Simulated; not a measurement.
**Charge state −1 of Sb_C in SiC (P6_3mc)**

Aim: the structure, spin and electronic states of Sb_C in SiC (P6_3mc) with charge −1. The model is a cell of 108 host atoms with 1 C taken out and 1 Sb put in.

Method: plane-wave PAW DFT, r2SCAN; relaxation and single points of a defect supercell at fixed charge in a uniform background.

**1. The starting structure**

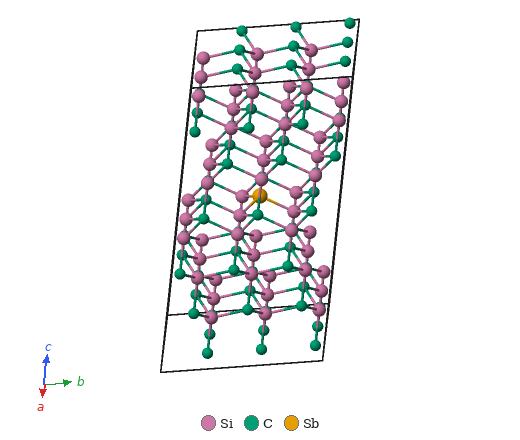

The starting structure, seen slightly off an axis (silicon pink, carbon teal, antimony orange). Bonds to atoms that aren't drawn are left out. Some periodic images of atoms are drawn too.

The cell holds 108 atoms: 54 Si, 53 C and 1 Sb. Its edges and angles: a = 9.236 Å, b = 9.236 Å, c = 15.108 Å, α = 90.0°, β = 90.0°, γ = 120.0°. It derives from SiC (space group P6_3mc). Nearest the centre at fractional (0.556, 0.444, 0.542): Sb59 at 0.00 Å, Si89 at 1.89 Å, Si53 at 1.89 Å, Si101 at 1.89 Å, Si51 at 1.89 Å, C23 at 3.08 Å, C47 at 3.08 Å, C11 at 3.08 Å. The cell carries charge −1.

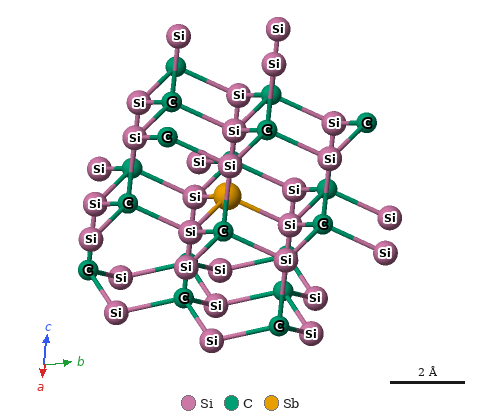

The atoms within 5 Å of the centre.

The host's dielectric constants go in as inputs: (7.09, 7.09, 7.35) for the electrons alone, (10.43, 10.43, 10.95) with the ions, computed on the host (DFPT, PBEsol, on the r2SCAN cell), and a cell off the functional's own equilibrium shifts the ionic part.

The cell's shortest repeat is 9.2 Å.

The run is spin-polarised, with the moment locked to 2 μB.

**2. Relaxation, r2SCAN**

Random displacements of about 0.05 Å break the site symmetry at the start, so that the relaxation can reach a distorted minimum if there is one. Forces are taken at one point at (¼, ¼, ¼). The cell holds 1 electron more than the neutral one, with a uniform background that keeps it neutral on the whole. The moment is locked at 2 μB to get this spin state; other moments, where tried, are runs of their own.

Contents of qm1_M2.relax/input.yaml:

```yaml
crystal:
  lattice:
    - [9.23599493, 0.0, 0.0]
    - [-4.61799746, 7.99860624, 0.0]
    - [0.0, 0.0, 15.1078644]
  atoms:
    - { symbol: Si, position: [0.11111111, 0.22222222, 0.8329854] }
    - { symbol: Si, position: [0.22222222, 0.11111111, 0.3329854] }
    - { symbol: Si, position: [0.22222222, 0.11111111, 0.66650102] }
[... 1 atom line left out ...]
    - { symbol: Si, position: [0.0, 0.0, 0.49972248] }
[... 3 atom lines left out ...]
    - { symbol: C, position: [0.11111111, 0.22222222, 0.70799668] }
[... 1 atom line left out ...]
    - { symbol: C, position: [0.22222222, 0.11111111, 0.54152848] }
[... 2 atom lines left out ...]
    - { symbol: Si, position: [0.22222222, 0.44444444, 0.3329854] }
    - { symbol: Si, position: [0.22222222, 0.44444444, 0.66650102] }
[... 1 atom line left out ...]
    - { symbol: Si, position: [0.0, 0.33333333, 0.49972248] }
[... 5 atom lines left out ...]
    - { symbol: C, position: [0.22222222, 0.44444444, 0.54152848] }
[... 5 atom lines left out ...]
    - { symbol: Si, position: [0.0, 0.66666667, 0.49972248] }
[... 2 atom lines left out ...]
    - { symbol: C, position: [0.0, 0.66666667, 0.37436694] }
[... 4 atom lines left out ...]
    - { symbol: Si, position: [0.44444444, 0.22222222, 0.8329854] }
    - { symbol: Si, position: [0.55555556, 0.11111111, 0.3329854] }
    - { symbol: Si, position: [0.55555556, 0.11111111, 0.66650102] }
[... 1 atom line left out ...]
    - { symbol: Si, position: [0.33333333, 0.0, 0.49972248] }
[... 2 atom lines left out ...]
    - { symbol: C, position: [0.33333333, 0.0, 0.37436694] }
    - { symbol: C, position: [0.44444444, 0.22222222, 0.70799668] }
[... 1 atom line left out ...]
    - { symbol: C, position: [0.55555556, 0.11111111, 0.54152848] }
[... 1 atom line left out ...]
    - { symbol: Si, position: [0.44444444, 0.55555556, 0.8329854] }
    - { symbol: Si, position: [0.55555556, 0.44444444, 0.3329854] }
    - { symbol: Si, position: [0.55555556, 0.44444444, 0.66650102] }
[... 1 atom line left out ...]
    - { symbol: Si, position: [0.33333333, 0.33333333, 0.49972248] }
[... 2 atom lines left out ...]
    - { symbol: C, position: [0.33333333, 0.33333333, 0.37436694] }
    - { symbol: C, position: [0.44444444, 0.55555556, 0.70799668] }
[... 1 atom line left out ...]
    - { symbol: Sb, position: [0.55555556, 0.44444444, 0.54152848] }
[... 2 atom lines left out ...]
    - { symbol: Si, position: [0.55555556, 0.77777778, 0.3329854] }
    - { symbol: Si, position: [0.55555556, 0.77777778, 0.66650102] }
[... 1 atom line left out ...]
    - { symbol: Si, position: [0.33333333, 0.66666667, 0.49972248] }
[... 2 atom lines left out ...]
    - { symbol: C, position: [0.33333333, 0.66666667, 0.37436694] }
[... 2 atom lines left out ...]
    - { symbol: C, position: [0.55555556, 0.77777778, 0.54152848] }
[... 5 atom lines left out ...]
    - { symbol: Si, position: [0.66666667, 0.0, 0.49972248] }
[... 3 atom lines left out ...]
    - { symbol: C, position: [0.77777778, 0.22222222, 0.70799668] }
[... 3 atom lines left out ...]
    - { symbol: Si, position: [0.77777778, 0.55555556, 0.8329854] }
    - { symbol: Si, position: [0.88888889, 0.44444444, 0.3329854] }
    - { symbol: Si, position: [0.88888889, 0.44444444, 0.66650102] }
[... 1 atom line left out ...]
    - { symbol: Si, position: [0.66666667, 0.33333333, 0.49972248] }
[... 2 atom lines left out ...]
    - { symbol: C, position: [0.66666667, 0.33333333, 0.37436694] }
    - { symbol: C, position: [0.77777778, 0.55555556, 0.70799668] }
[... 1 atom line left out ...]
    - { symbol: C, position: [0.88888889, 0.44444444, 0.54152848] }
[... 2 atom lines left out ...]
    - { symbol: Si, position: [0.88888889, 0.77777778, 0.3329854] }
    - { symbol: Si, position: [0.88888889, 0.77777778, 0.66650102] }
[... 1 atom line left out ...]
    - { symbol: Si, position: [0.66666667, 0.66666667, 0.49972248] }
[... 2 atom lines left out ...]
    - { symbol: C, position: [0.66666667, 0.66666667, 0.37436694] }
    - { symbol: C, position: [0.77777778, 0.88888889, 0.70799668] }
[... 1 atom line left out ...]
    - { symbol: C, position: [0.88888889, 0.77777778, 0.54152848] }
    - { symbol: C, position: [0.77777778, 0.88888889, 0.04152848] }
  host:
    repeats: [3, 3, 1]
    atoms:
      - { symbol: Si, position: [0.33333333, 0.66666667, 0.8329854] }
      - { symbol: Si, position: [0.66666667, 0.33333333, 0.3329854] }
      # ... 10 more atoms of the perfect host
total_charge: -1
basis:
  ecutwfc: 500
  xc_grid: 2
hamiltonian:
  xc: r2scan
  pseudopotentials: { kind: paw, paw: { folder: soft_1 } }
kpoints:
  mp_grid: { grid: [1, 1, 1], shift: [0.25, 0.25, 0.25] }
magnetization:
  spin_polarized: true
  initial_magnetization: 2
  spin_locking: { lock_magnetization: hard }
scf:
  occupations: { method: fixed }
  max_iter: 80
output:
  forces: true
  charged_corrections:
    epsilon: [7.09, 7.09, 7.35]
    static_epsilon: [10.43, 10.43, 10.95]
    defect_position: [0.555556, 0.444444, 0.541528]
relax:
  f_tol: 0.02
  max_steps: 80
  random_displacement: { amplitude: 0.05, seed: 6824 }
checkpoint:
  write: "../qm1_M2.relax.run"
  compress: false
  write_wavefunctions: true
  write_every: 100000
```

Run with:

```bash
> dft run input.yaml --threads 4 --pin off --max-ram 15073MiB --backend cpu --events-out ev --progress --plain --runs-dir out
```

Numbers of over 12 decimals in the logs are rounded to 6 here.

What it wrote:

```text
[... repeated set-up lines and file paths are left out, and long positions are rounded to six places ...]
Warning: This run holds its total moment fixed (magnetization.spin_locking.lock_magnetization: hard) and mixes its density by anderson or broyden (scf.mixing.algorithm, typed or taken by auto). [...]
Engine: dft, aarch64-unknown-linux-gnu
Pseudopotentials: kind: paw
Pseudopotential: Si, paw, valence charge 4, recommended cutoff 500 eV (meta_gga), soft_1/Si.paw
Pseudopotential: C, paw, valence charge 4, recommended cutoff 500 eV (meta_gga), soft_1/C.paw
Pseudopotential: Sb, paw, valence charge 15, recommended cutoff 500 eV (meta_gga), soft_1/Sb.paw
Functional definition: r2SCAN
  parameter k0 = 0.174
  parameter k1 = 0.065
  parameter a1 = 4.9479
  exchange = r2scan_x(k0 = k0, k1 = k1, a1 = a1)
  correlation = r2scan_c
Crystal: 108 atoms, lattice volume = 1116.095 Å³
Basis set: ecut = 500 eV, 28399 PW (Γ), exchange–correlation on 144×144×240 points (8 copies of the dense FFT grid, shifted against one another)
Bands: 331, of which v1, the nominal top of the filled ones, is band 222 counted from 1 (221 counted from 0)
Symmetry: 1 space group operations
k-points: 1
Non-local potential: Si, projectors of the file, l = 0: 2, l = 1: 2, l = 2: 1
Non-local potential: C, projectors of the file, l = 0: 2, l = 1: 2, l = 2: 1
Non-local potential: Sb, projectors of the file, l = 0: 2, l = 1: 2, l = 2: 2, l = 3: 1
PAW form: soft (Blöchl's): semilocal exchange-correlation on the pseudo side does not see the compensation charge
PAW frozen core: Si, regenerated for the run's functional (the file was generated under x = pbe(κ = 0.804, μ = 0.219515), c = pbe(β = 0.066725))
PAW frozen core: C, regenerated for the run's functional (the file was generated under x = pbe(κ = 0.804, μ = 0.219515), c = pbe(β = 0.066725))
PAW frozen core: Sb, regenerated for the run's functional (the file was generated under x = pbe(κ = 0.804, μ = 0.219515), c = pbe(β = 0.066725))
PAW one-centre angular grid: Si, 302 points (default); XC on 160 Gauss nodes
PAW one-centre angular grid: C, 302 points (default); XC on 219 of its mesh's 2255 points in the sphere
PAW one-centre angular grid: Sb, 590 points (default); XC on 160 Gauss nodes
Initial density: superposition of atomic densities (chi_scale 0.1, normalization cell)
Starting moments: Σ|m| = 2 μB on 108 of 108 sites
Initial wavefunctions: pseudopotential atomic-orbital guess
Functional: x = r2scan, c = r2scan; τ floored in thin density (d = 2e-4 eV/Å³)
SCF iter   1: F=—  HF=-54413.816064 eV  |F-HF|=—  |Δ(HF+E_count)|=         —  Δρ=7.13e-2 (↑7.03e-2 ↓7.13e-2)  dr2=2.78e2  dr2_τ=7.35e0  dr2_m=1.26e-2  M=2.000 μB ∫|m|=2.000 μB  β_m=1.20  ethr=3.10e-3  ⟨swp⟩=5.0  Hψ=2251  notcnv=0  defer=210
preconditioner: auto → Resta (q_TF=auto, 2.340 Å⁻¹)  ε∞=3.8  [insulator: Δε(μ)=0.261 eV  Ē_g=13.741 eV  n_scr=244 (ndim 8)  ℏωp=23.2 eV  f_vac=0.000  ε∞_Penn≈3.8]
spin=Collinear: Resta preconditioning applied to the charge; magnetization (m = ρ↑ − ρ↓) channel mixes plain (no charge-response kernel on spin).
SCF iter   2: F=—  HF=-54360.154152 eV  |F-HF|=—  |Δ(HF+E_count)|=    5.37e1  Δρ=4.13e-2 (↑4.13e-2 ↓4.13e-2)  dr2=9.03e1  dr2_τ=3.78e-1  dr2_m=1.76e-3  M=2.000 μB ∫|m|=2.076 μB  β_m=1.20  ethr=3.10e-3  ⟨swp⟩=3.0  Hψ=1122  notcnv=0  defer=213  κ⁻¹=1.0e0(r=1)
SCF iter   3: F=—  HF=-54343.564853 eV  |F-HF|=—  |Δ(HF+E_count)|=    1.66e1  Δρ=1.58e-2 (↑1.58e-2 ↓1.57e-2)  dr2=7.78e0  dr2_τ=3.40e-2  dr2_m=4.98e-4  M=2.000 μB ∫|m|=2.151 μB  β_m=1.20  ethr=3.10e-3  ⟨swp⟩=3.0  Hψ=1014  notcnv=0  defer=212  κ⁻¹=6.2e-2(r=2)
SCF iter   4: F=—  HF=-54344.293606 eV  |F-HF|=—  |Δ(HF+E_count)|=   7.29e-1  Δρ=1.03e-2 (↑1.03e-2 ↓1.03e-2)  dr2=2.73e0  dr2_τ=1.44e-2  dr2_m=2.51e-4  M=2.000 μB ∫|m|=2.136 μB  β_m=1.20  ethr=1.75e-3  ⟨swp⟩=3.0  Hψ=938  notcnv=0  defer=214  κ⁻¹=4.0e-3(r=3)
SCF iter   5: F=—  HF=-54344.746659 eV  |F-HF|=—  |Δ(HF+E_count)|=   4.53e-1  Δρ=1.47e-3 (↑1.47e-3 ↓1.45e-3)  dr2=1.34e-1  dr2_τ=7.85e-4  dr2_m=2.21e-4  M=2.000 μB ∫|m|=2.112 μB  β_m=1.20  ethr=6.14e-4  ⟨swp⟩=3.0  Hψ=894  notcnv=0  defer=213  κ⁻¹=1.8e-4(r=4)
SCF iter   6: F=—  HF=-54344.754813 eV  |F-HF|=—  |Δ(HF+E_count)|=   8.15e-3  Δρ=7.10e-4 (↑7.10e-4 ↓6.72e-4)  dr2=3.11e-2  dr2_τ=1.83e-4  dr2_m=4.93e-4  M=2.000 μB ∫|m|=2.118 μB  β_m=1.20  ethr=3.01e-5  ⟨swp⟩=4.0  Hψ=846  notcnv=0  defer=214  κ⁻¹=6.3e-5(r=5)
SCF iter   7: F=—  HF=-54344.757545 eV  |F-HF|=—  |Δ(HF+E_count)|=   2.73e-3  Δρ=5.67e-4 (↑5.67e-4 ↓5.63e-4)  dr2=9.53e-3  dr2_τ=7.33e-5  dr2_m=2.59e-5  M=2.000 μB ∫|m|=2.114 μB  β_m=1.20  ethr=7.00e-6  ⟨swp⟩=3.0  Hψ=895  notcnv=0  defer=214  κ⁻¹=2.1e-5(r=6)
SCF iter   8: F=—  HF=-54344.758774 eV  |F-HF|=—  |Δ(HF+E_count)|=   1.23e-3  Δρ=2.58e-4 (↑2.45e-4 ↓2.58e-4)  dr2=2.55e-3  dr2_τ=9.90e-6  dr2_m=3.87e-5  M=2.000 μB ∫|m|=2.115 μB  β_m=1.20  ethr=2.15e-6  ⟨swp⟩=2.0  Hψ=1100  notcnv=0  defer=214  κ⁻¹=3.6e-6(r=7)
SCF iter   9: F=—  HF=-54344.759418 eV  |F-HF|=—  |Δ(HF+E_count)|=   6.45e-4  Δρ=1.24e-4 (↑1.24e-4 ↓1.22e-4)  dr2=8.89e-4  dr2_τ=4.11e-6  dr2_m=3.15e-6  M=2.000 μB ∫|m|=2.116 μB  β_m=1.20  ethr=5.75e-7  ⟨swp⟩=2.0  Hψ=890  notcnv=0  defer=214  κ⁻¹=2.1e-6(r=8)
SCF iter  10: F=—  HF=-54344.759540 eV  |F-HF|=—  |Δ(HF+E_count)|=   1.22e-4  Δρ=4.44e-5 (↑4.44e-5 ↓3.55e-5)  dr2=2.42e-4  dr2_τ=4.00e-7  dr2_m=4.58e-6  M=2.000 μB ∫|m|=2.115 μB  β_m=1.20  ethr=2.00e-7  ⟨swp⟩=2.5  Hψ=839  notcnv=0  defer=214  κ⁻¹=5.9e-7(r=8)
SCF iter  11: F=—  HF=-54344.759538 eV  |F-HF|=—  |Δ(HF+E_count)|=   2.50e-6  Δρ=1.57e-5 (↑1.57e-5 ↓1.57e-5)  dr2=1.01e-5  dr2_τ=4.81e-8  dr2_m=5.41e-8  M=2.000 μB ∫|m|=2.115 μB  β_m=1.20  ethr=5.44e-8  ⟨swp⟩=2.0  Hψ=887  notcnv=0  defer=214  κ⁻¹=1.9e-6(r=8)
SCF iter  12: F=—  HF=-54344.759535 eV  |F-HF|=—  |Δ(HF+E_count)|=   2.73e-6  Δρ=8.79e-6 (↑8.75e-6 ↓8.79e-6)  dr2=3.95e-6  dr2_τ=1.34e-8  dr2_m=5.19e-8  M=2.000 μB ∫|m|=2.115 μB  β_m=1.20  ethr=2.25e-9  ⟨swp⟩=4.0  Hψ=1767  notcnv=0  κ⁻¹=1.0e-6(r=8)
SCF iter  13: F=-54344.759535 eV  HF=-54344.759535 eV  |F-HF|=1.82e-9  |Δ(HF+E_count)|=   4.45e-7  Δρ=5.06e-6 (↑5.06e-6 ↓4.93e-6)  dr2=7.37e-7  dr2_τ=4.64e-9  dr2_m=3.08e-9  M=2.000 μB ∫|m|=2.115 μB  ethr=8.91e-10  ⟨swp⟩=3.5  Hψ=1549  notcnv=0
SCF 1 converged in 13 iterations: F = -54344.759535 eV  dr2 = 7.37e-7
  greatest PAW one-centre occupation: 0.996 electrons in one spin orbital (limit 2), on the Sb atom at site 58 (counted from 0), in its partial waves of l = 2
[...]
relax step   6: F+E_penalty+E_count = -54362.77408286 eV  Δ(F+E_penalty+E_count) = -2.507e-2 eV  max|allowed force component| = 4.643e-2 eV/Å  Δτ_max = 0.0183 Å  (7 SCF iters, dr2 threshold 5.17e-6 eV, accepted)
relax step   7: F+E_penalty+E_count = -54362.77493319 eV  Δ(F+E_penalty+E_count) = -8.503e-4 eV  max|allowed force component| = 3.527e-2 eV/Å  Δτ_max = 0.0054 Å  (8 SCF iters, accepted)
relax step   8: F+E_penalty+E_count = -54362.77524085 eV  Δ(F+E_penalty+E_count) = -3.077e-4 eV  max|allowed force component| = 2.681e-2 eV/Å  Δτ_max = 0.0052 Å  (8 SCF iters, accepted)
relax step   9: F+E_penalty+E_count = -54362.77528805 eV  Δ(F+E_penalty+E_count) = -4.719e-5 eV  max|allowed force component| = 8.033e-3 eV/Å  Δτ_max = 0.0021 Å  (6 SCF iters, dr2 threshold 4.15e-7 eV, accepted)
iter 1 solved again at ethr=6.62e-12 eV; its pass at ethr=3.10e-3 eV (dr2=2.94e-8 eV) is discarded
SCF iter   1: F=—  HF=-54362.775288 eV  |F-HF|=—  |Δ(HF+E_count)|=         —  Δρ=9.51e-7 (↑9.51e-7 ↓7.92e-7)  dr2=2.94e-8  dr2_τ=1.12e-10  dr2_m=8.82e-10  M=2.000 μB ∫|m|=2.157 μB  β_m=1.20  ethr=6.62e-12  ⟨swp⟩=1.0  Hψ=1490  notcnv=0  defer=211
SCF iter   2: F=-54362.775288 eV  HF=-54362.775288 eV  |F-HF|=8.37e-9  |Δ(HF+E_count)|=   1.44e-8  Δρ=7.34e-7 (↑7.34e-7 ↓6.29e-7)  dr2=2.07e-8  dr2_τ=4.35e-11  dr2_m=1.42e-10  M=2.000 μB ∫|m|=2.157 μB  ethr=6.62e-12  ⟨swp⟩=1.0  Hψ=1506  notcnv=0
SCF 10 converged in 2 iterations: F = -54362.775288 eV  dr2 = 2.07e-8
relax step  10: F+E_penalty+E_count = -54362.77528805 eV  Δ(F+E_penalty+E_count) = -8.251e-9 eV  max|allowed force component| = 8.018e-3 eV/Å  Δτ_max = 0.0000 Å  (2 SCF iters, accepted)
NSCF: frozen V_eff on 1 k-points
the band table was solved once a step of the walk had ended and its energy, with any forces and stress, was formed, with the checks that follow a solve (3480 applications of the Hamiltonian). They found nothing against the state; [...]
iter 1 solved again at ethr=4.64e-12 eV; its pass at ethr=3.10e-3 eV (dr2=2.06e-8 eV) is discarded
SCF iter   1: F=—  HF=-54362.775288 eV  |F-HF|=—  |Δ(HF+E_count)|=         —  Δρ=7.33e-7 (↑7.33e-7 ↓6.29e-7)  dr2=2.06e-8  dr2_τ=4.36e-11  dr2_m=1.42e-10  M=2.000 μB ∫|m|=2.157 μB  β_m=1.20  ethr=4.64e-12  ⟨swp⟩=1.0  Hψ=1840  notcnv=0
SCF iter   2: F=-54362.775288 eV  HF=-54362.775288 eV  |F-HF|=6.16e-9  |Δ(HF+E_count)|=   6.10e-9  Δρ=5.72e-7 (↑5.72e-7 ↓5.18e-7)  dr2=1.35e-8  dr2_τ=2.69e-11  dr2_m=2.65e-11  M=2.000 μB ∫|m|=2.157 μB  ethr=4.64e-12  ⟨swp⟩=3.0  Hψ=1275  notcnv=0
SCF 11 converged in 2 iterations: F = -54362.775288 eV  dr2 = 1.35e-8
NSCF: frozen V_eff on 1 k-points
the band table was solved once a step of the walk had ended and its energy, with any forces and stress, was formed, with the checks that follow a solve (2139 applications of the Hamiltonian). They found nothing against the state; [...]
SCF converged after 2 iterations
Stability not checked: this state was not tested for a lower state beside it, because the mixer in use, unlike msr1, does not test its closes by its own steps (another_mixer; see scf.mixing.algorithm and scf.lower_state_search)
Magnetization: 2.0000 μB (223.0000 up, 221.0000 down)
Absolute magnetization: 2.1606 μB (∫|ρ↑−ρ↓|, with the PAW one-centre terms)
Spin contamination: 0.0051 ħ² per cell (⟨S²⟩ above its minimum at these occupations)
Per-site moments (μB) at R_I (Å): [(0.0024964, 0.775429), (0.00394472, 0.767823), (0.00606378, 0.775110), [... 105 left out ...]
Free energy (F): -54362.775288 eV
Harris-Foulkes:  -54362.775288 eV  (|F-HF|=6.16e-9)
Internal energy: -54362.775288 eV  (E = F + TS)
E sigma→0 (E₀):  -54362.775288 eV
Fermi energy:    12.345883 (↑ 12.390781, ↓ 9.841306) eV
--- Per-component energies (eV) ---
  E_band       = 1303.407758
  E_kinetic    = 7345.232414
  E_local      = -6846.824130  (includes V_loc(G=0)·N_el)
  E_nonlocal   = 2762.249315
  E_hartree    = 2524.217378
  E_xc         = -5546.841035
  E_vxc        = -6429.365466  (∫ρ·V_xc dr)
  E_paw        = -37946.875147  (= ΣΔE_a)
  E_vpaw       = -876.764975  (= ΣTr[D̂ρ^β])
  E_aug_tail   = 0.000833  (compensation charges beyond the density's cutoff)
  E_vtau       = 300.445351  (kinetic-family band-sum trace: ∫τ·v_τ [+ j·A + Jᵃ·Aᵃ] dr)
  E_ewald      = -16649.000569
  E_core_change = -4.934346  (= ΣΔE_core)
  E_smearing   = -0.000000  (= −TS)
  E_closure    = 0.000000  (closes the sum)
  E_deformation_potential = -18.377970  (in the stress; not in F)
  Σ components = -54362.775288   (vs F -54362.775288, Δ=0.00e0)
--- Forces (eV/Å), atoms counted from 1 ---
  atom   1  Si     0.00035022    -0.00010649     0.00091626
  atom   2  Si    -0.00019809     0.00051243    -0.00110355
  [... 8 atoms left out ...]
  atom  11  C      0.00055436     0.00018843    -0.00006282
  [... 11 atoms left out ...]
  atom  23  C     -0.00115239     0.00112489    -0.00082666
  [... 23 atoms left out ...]
  atom  47  C     -0.00075668     0.00083789    -0.00078280
  [... 3 atoms left out ...]
  atom  51  Si     0.00358448    -0.00171249    -0.00696004
  [... 1 atom left out ...]
  atom  53  Si    -0.00123753    -0.00170630     0.00035905
  [... 5 atoms left out ...]
  atom  59  Sb    -0.00089515     0.00061920     0.00764843
  [... 11 atoms left out ...]
  atom  71  C     -0.00154505     0.00048079    -0.00039329
  [... 17 atoms left out ...]
  atom  89  Si    -0.00080201     0.00070910    -0.00089869
  [... 11 atoms left out ...]
  atom 101  Si     0.00010905     0.00275727    -0.00007755
  [... 5 atoms left out ...]
  atom 107  C      0.00074622    -0.00087792     0.00045421
  [... 1 atom left out ...]
  max |Σ_I F_I| component: 4.01e-2 eV/Å
--- Charged-cell corrections in eV (Makov–Payne, q = -1.000 e, ε = [10.430, 10.430, 10.950]) ---
  F (periodic)     = -54362.775288  (uncorrected; the corrections below are reported, never added to it)
  E_corr1          = +0.166523  (monopole, q²α_M/2ε̄L, of the cell on which ε is isotropic)
  F Makov-Payne    = -54362.608765  (F + E_corr1; no measured alignment; for a localised charge, not one spread in a band: unchecked)
  no potential alignment in this run, which stands beside a crystal: run the host's input off dft write-host-input, and read the two finished runs by dft place-levels (neither reads a slab, a wire or a sheet, whose cell leaves a vacuum)
--- Band table (eV) ---
  k-point 0 ↑: bands = ["-18.4164", "-18.4153", "-18.4139", "-18.3337", [... 323 left out ...] "18.4050", "18.4281", "18.4507", "18.4608"]
  k-point 0 ↓: bands = ["-18.4100", "-18.4090", "-18.4088", "-18.3262", [... 323 left out ...] "18.4378", "18.4678", "18.4891", "18.4947"]
--- Relaxed structure (10 steps of the walk, 10 accepted, 0 SCFs on fresh bases) ---
  F+E_penalty+E_count = -54362.77528805 eV   max|allowed force component| = 8.018e-3 eV/Å
  atoms:
    - { symbol: Si, position: [0.113444, 0.221856, 0.833542] }
    - { symbol: Si, position: [0.219853, 0.110070, 0.329390] }
    [... 8 atoms left out ...]
    - { symbol: C, position: [0.216813, 0.104826, 0.542280] }
    [... 11 atoms left out ...]
    - { symbol: C, position: [0.216537, 0.446246, 0.542314] }
    [... 23 atoms left out ...]
    - { symbol: C, position: [0.554272, 0.105381, 0.542161] }
    [... 3 atoms left out ...]
    - { symbol: Si, position: [0.557043, 0.444973, 0.697672] }
    [... 1 atom left out ...]
    - { symbol: Si, position: [0.285060, 0.309844, 0.489816] }
    [... 5 atoms left out ...]
    - { symbol: Sb, position: [0.554507, 0.446807, 0.544479] }
    [... 11 atoms left out ...]
    - { symbol: C, position: [0.554598, 0.784380, 0.542437] }
    [... 17 atoms left out ...]
    - { symbol: Si, position: [0.688952, 0.312308, 0.490172] }
    [... 11 atoms left out ...]
    - { symbol: Si, position: [0.691390, 0.716366, 0.489841] }
    [... 5 atoms left out ...]
    - { symbol: C, position: [0.896351, 0.784280, 0.542323] }
    [... 1 atom left out ...]
```

Run time: 12 min. Hardware: 4 threads of Arm Neoverse V1, shared host; peak memory 5.4 GiB; 46 min of CPU time.

(Part 1 of 2 ends here.)

[Logs are printed without paths, hosts, clocks, repeated set-up lines and the standing remarks that a program may print on its own settings, such as how far it seeks lower states.]

[Hosts, paths, dates, database ids (printed as entryN), source tags and the programs' standing remarks are cut or masked in the printed files.]

[A defect's name tells the site on which it was built; relaxed atoms can leave that site.]

[For some hosts the program warned that the k-mesh of the response run may be too coarse for force constants and the static dielectric constant; such warnings are not shown here.]
